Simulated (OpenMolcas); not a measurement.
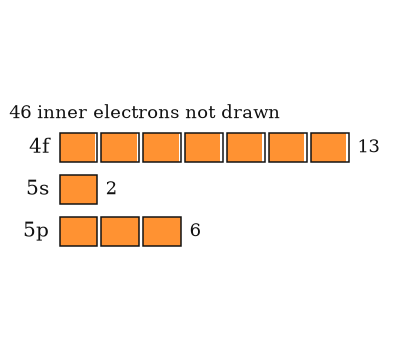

*The outer shells of the leading configuration of the lowest level: a box for each of the 2l + 1 orbitals, shaded by the share of the shell that is filled, with the electron count at the right.*

**Run report: Tm²⁺, multiconfigurational calculation**

- system: Tm²⁺, among 6 point charges of −1 e at 2.68 Å, tetragonal octahedron (D4h), axial distortion 1.12, whose field is part of the energies.
- method: state-averaged CASSCF, active space 13 electrons in the shell 4f, basis ANO-RCC-VTZP, DKH2 scalar Hamiltonian, spin-orbit coupling by RASSI with atomic mean-field integrals (OpenMolcas)

## The input
```
&GATEWAY
Coord
1

Tm 0.0 0.0 0.0
Basis=ANO-RCC-VTZP
Group=XYZ
NoMove
AngMom=0.0 0.0 0.0
AMFI
XField
3 Angstrom 0
2.680000 0.000000 0.000000 -1.000000
0.000000 2.680000 0.000000 -1.000000
0.000000 0.000000 3.001600 -1.000000
&SEWARD
&RASSCF
FileOrb=start.orb
Symmetry=2
Spin=2
nActEl=13 0 0
Inactive=15 12
Ras2=0 7
CIRoot=7 7 1
SDav=7
CIMx=300
Iter=120 100
PrWF=0.3
OrbListing=Nothing
MaxOrb=0
>>> COPY $Project.JobIph JOB001
&RASSI
NrOfJobIphs=1 7
1 2 3 4 5 6 7
IphNames
JOB001
EJob
SpinOrbit
DIPRint=1.0
SOCoupling=1000.0
Subsets=2
Property=9
'ANGMOM' 1 'ANGMOM' 2 'ANGMOM' 3 'MLTPL  1' 1 'MLTPL  1' 2 'MLTPL  1' 3
'AMFI' 1 'AMFI' 2 'AMFI' 3
SOProperty=3
'ANGMOM' 1 'ANGMOM' 2 'ANGMOM' 3
```

The file start.orb holds starting orbitals from an earlier step. A driver script formed the levels outside the program, from RASSI's spin-orbit matrix and the active-space energies, averaged over the components of each term or state.

Launched with:
```bash
OMP_NUM_THREADS=1 MOLCAS_MEM=2252 MOLCAS_PROJECT=a pymolcas a.inp > a.log  # once for each step of the input, in one work folder
```

## Log (extracts)
```
--- SEWARD ---
Basis set label: TM.ANO-RCC...8S7P5D3F2G1H.

      Electronic valence basis set:
      ------------------
      Associated Effective Charge  69.000000 au
      Associated Actual Charge     69.000000 au
      Nuclear Model: Point charge

      Shell  nPrim  nBasis  Cartesian Spherical Contaminant
         s      25       8        X
         p      22       7        X
         d      15       5                 X
         f      11       3                 X
         g       4       2                 X
         h       2       1                 X
                  Relativistic Douglas-Kroll-Hess integrals:
                    - DKH order of Hamiltonian: 2
                    - DKH order of Properties : 0
                  Atomic mean-field integrals
--- RASSCF ---
Wave function specifications:
      -----------------------------

      Number of closed shell electrons          54
      Number of electrons in active shells      13
      Max number of holes in RAS1 space          0
      Max nr of electrons in RAS3 space          0
      Number of inactive orbitals               27
      Number of active orbitals                  7
      Number of secondary orbitals              70
      Spin quantum number                      0.5
      State symmetry                             2
Orbital specifications:
      -----------------------

      Symmetry species                           1   2
                                                ag  au
      Frozen orbitals                            0   0
      Inactive orbitals                         15  12
      Active orbitals                            0   7
      RAS1 orbitals                              0   0
      RAS2 orbitals                              0   7
      RAS3 orbitals                              0   0
      Secondary orbitals                        36  34
      Deleted orbitals                           0   0
      Number of basis functions                 51  53
      Number of CSFs                             7
      Number of root(s) required                 7
      Iter CI   SX   CI       RASSCF       Energy    max ROT     max BLB   max BLB  Level Ln srch  Step   QN
          iter iter root      energy       change     param      element    value   shift minimum  type update
 Nr of preliminary CI iterations:   1
      Total energies have been shifted. Add               -13000.00 au
        1   1   16    0  -556.37246298    0.00E+00  -2.43E-02   14  30 2 -1.21E-01*  0.00   0.00    SX    NO
        2   1   13    0  -556.36198855    1.05E-02*  3.33E-02   13  29 2  1.88E-01*  0.00   0.00    SX    NO
        3   1   16    0  -556.33430818    2.77E-02*  5.21E-02   14  30 2 -2.79E-01*  0.00   0.00    SX    NO
        4   1   12    0  -556.26380927    7.05E-02* -7.07E-02   14  30 2  4.46E-01*  0.00   0.00    SX    NO
        5   1   15    0  -556.17301615    9.08E-02* -4.59E-02   14  30 2 -5.67E-01*  0.13   0.42    SX   YES
        6   1   13    0  -556.37869975   -2.06E-01*  8.16E-03   14  30 2  9.00E-02*  0.00   0.87    QN   YES
        7   1   12    0  -556.38365025   -4.95E-03*  1.41E-03   14  30 2 -1.62E-02*  0.00   0.85    QN   YES
        8   1   10    0  -556.38385037   -2.00E-04* -1.55E-04   14  37 2  1.09E-03*  0.00   0.97    QN   YES
        9   1    9    0  -556.38385183   -1.46E-06* -3.95E-05   12  22 2 -1.16E-04*  0.00   1.05    QN   YES
       10   1    6    0  -556.38385187   -4.01E-08*  4.17E-06   15  17 1  1.89E-05   0.00   1.07    QN   YES
       11   1    4    0  -556.38385187   -5.53E-10  -1.63E-06   10  24 1  2.08E-06   0.00   1.07    QN   YES
      Convergence after 11 iterations
       12   1    4    0  -556.38385187   -7.28E-12  -1.63E-06   13  24 2 -3.11E-07   0.00   1.07    QN   YES
      Natural orbitals and occupation numbers for root  1
      sym 2:   1.000000   2.000000   2.000000   2.000000   2.000000   2.000000   2.000000
      Natural orbitals and occupation numbers for root  2
      sym 2:   1.000000   2.000000   2.000000   2.000000   2.000000   2.000000   2.000000
      Natural orbitals and occupation numbers for root  3
      sym 2:   2.000000   2.000000   2.000000   2.000000   2.000000   1.000000   2.000000
::    RASSCF root number  1 Total energy: -13556.38512284
::    RASSCF root number  2 Total energy: -13556.38512284
::    RASSCF root number  3 Total energy: -13556.38379305
::    RASSCF root number  4 Total energy: -13556.38326131
::    RASSCF root number  5 Total energy: -13556.38323898
::    RASSCF root number  6 Total energy: -13556.38321204
::    RASSCF root number  7 Total energy: -13556.38321204
--- RASSI ---
SPIN-FREE ENERGIES:
  (Shifted by EMIN (a.u.) =     -13556.3851228381)

 SF State       Relative EMIN(au)   Rel lowest level(eV)    D:o, cm**(-1)      L_eff

     1             0.0000000000        0.0000000000              0.0000         3.0
     2             0.0000000000        0.0000000000              0.0000         3.0
     3             0.0013297913        0.0361854640            291.8554         3.0
     4             0.0018615231        0.0506546244            408.5571         3.0
     5             0.0018838540        0.0512622799            413.4582         3.0
     6             0.0019107971        0.0519954377            419.3715         3.0
     7             0.0019107971        0.0519954377            419.3715         3.0
     Dipole printing threshold changed to   1.00000000E+00
Eigenvalues of complex Hamiltonian:
   -----------------------------------
  (Shifted by EMIN (a.u.) =     -13556.3851228381)

 SO State       Relative EMIN(au)   Rel lowest level(eV)    D:o, cm**(-1)     J-value

     1            -0.0172972685        0.0000000000              0.0000         1.5
     2            -0.0172972685        0.0000000000              0.0000         1.5
     3            -0.0160209957        0.0347291506            280.1095         2.7
     4            -0.0160209957        0.0347291506            280.1095         2.7
     5            -0.0154093738        0.0513722303            414.3450         3.5
     6            -0.0154093738        0.0513722303            414.3450         3.5
     7            -0.0153952740        0.0517559061            417.4395         3.1
     8            -0.0153952740        0.0517559061            417.4395         3.1
     9             0.0233215159        1.1052934306           8914.7927         1.2
    10             0.0233215159        1.1052934306           8914.7927         1.2
    11             0.0247713345        1.1447450037           9232.9911         2.1
    12             0.0247713345        1.1447450037           9232.9911         2.1
    13             0.0249268243        1.1489760983           9267.1172         2.5
    14             0.0249268243        1.1489760983           9267.1172         2.5
Weights of the five most important spin-orbit-free states for each spin-orbit state.

 SO State  Total energy (au)           Spin-free states, spin, and weights
 -------------------------------------------------------------------------------------------------------
    1        -0.017297       1 0.5  0.4949    2 0.5  0.4949    4 0.5  0.0046    6 0.5  0.0028    7 0.5  0.0028
    2        -0.017297       1 0.5  0.4949    2 0.5  0.4949    4 0.5  0.0046    6 0.5  0.0028    7 0.5  0.0028
    3        -0.016021       3 0.5  0.5628    5 0.5  0.1951    2 0.5  0.0812    1 0.5  0.0812    6 0.5  0.0399
    4        -0.016021       3 0.5  0.5628    5 0.5  0.1951    2 0.5  0.0812    1 0.5  0.0812    6 0.5  0.0399
    5        -0.015409       4 0.5  0.5670    6 0.5  0.2165    7 0.5  0.2165    1 0.5  0.0000    2 0.5  0.0000
    6        -0.015409       4 0.5  0.5670    6 0.5  0.2165    7 0.5  0.2165    1 0.5  0.0000    2 0.5  0.0000
    7        -0.015395       5 0.5  0.3705    7 0.5  0.3102    6 0.5  0.3102    3 0.5  0.0073    2 0.5  0.0010
    8        -0.015395       5 0.5  0.3705    7 0.5  0.3102    6 0.5  0.3102    3 0.5  0.0073    2 0.5  0.0010
    9         0.023322       1 0.5  0.4160    2 0.5  0.4160    3 0.5  0.1324    5 0.5  0.0330    7 0.5  0.0013
   10         0.023322       1 0.5  0.4160    2 0.5  0.4160    3 0.5  0.1324    5 0.5  0.0330    7 0.5  0.0013
   11         0.024771       5 0.5  0.4014    3 0.5  0.2975    6 0.5  0.1487    7 0.5  0.1487    2 0.5  0.0019
   12         0.024771       5 0.5  0.4014    3 0.5  0.2975    6 0.5  0.1487    7 0.5  0.1487    2 0.5  0.0019
```

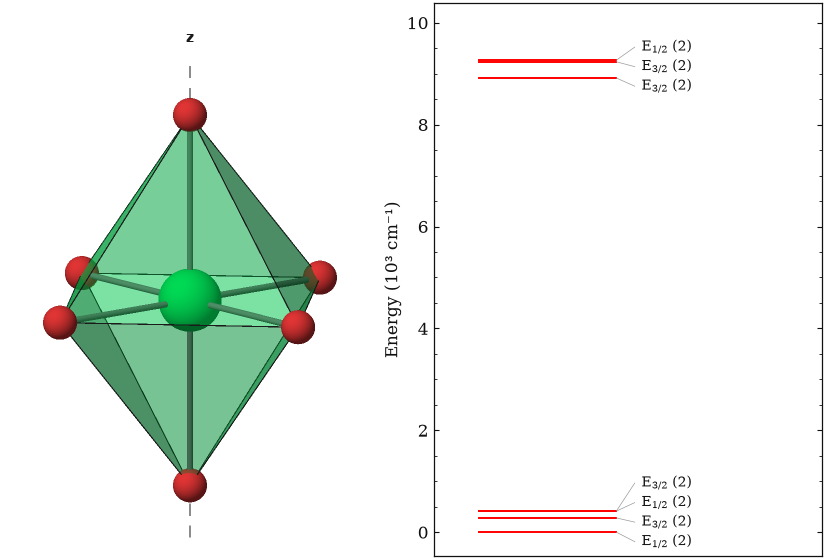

*Tm²⁺ (4f¹³) among 6 point charges of −1 e at 2.68 Å, arranged as: tetragonal octahedron (D4h), axial distortion 1.12, with its levels. Labels give the representation in O, Td, D4 or D3 as the site allows (double group for half-integer spin) where it could be assigned and, in brackets, the degeneracy; spin-free states, where drawn, share the zero of the spin-orbit levels.*

The ground level is E₁/₂, a Kramers doublet, 100 % from states of spin multiplicity 2, effective J = 3.50, with |mJ| = 7/2 the largest share (99 %). Its principal g values are 0.04, 0.04 and 7.92, easy-axis. The next level lies at 280 cm⁻¹ (E₃/₂). The lowest J multiplet spreads over 417 cm⁻¹.

## Summary

- outcome: converged
- energy of the lowest spin-free term: −13556.38512 hartree
- energy of the lowest spin-orbit level: −13556.40242 hartree
- largest spread among components of a term: 0.0 cm⁻¹
- hardware: 1 CPU thread, shared host
- wall time: 3.7 s

## Notes

Without dynamic correlation the splittings between terms come out too large, often by 20 to 50 %. To bear in mind: point charges have no covalency.
